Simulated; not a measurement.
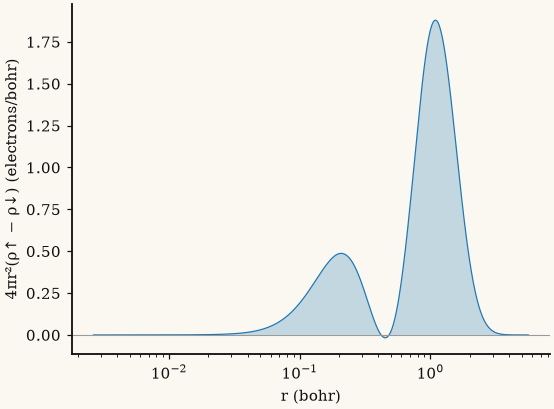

System: the K³⁺ ion, configuration [Ne] 3s2 3p4 (high spin). Theory: non-relativistic Kohn-Sham, r2SCAN, spin-polarised, spherical densities, point nucleus (computed with the in-house radial solver).

```
Z 19
configuration [Ne] 3s2 3p4 4s0 3d0 4p0 4f0
relativity non-relativistic
functional r2scan,r2scan
spin polarised
nucleus point
```

The plot shows the radial spin density.

What does the plot show?

The curve integrates to 2 unpaired electrons, held by 3p (+2). Its largest value, 1.88 electrons/bohr, lies near r = 1.1 bohr. Regions of the opposite sign are negligible. At the nucleus the spin density is 0.297 bohr⁻³.

The run behind this took 0.1 s on one thread (processor not recorded).
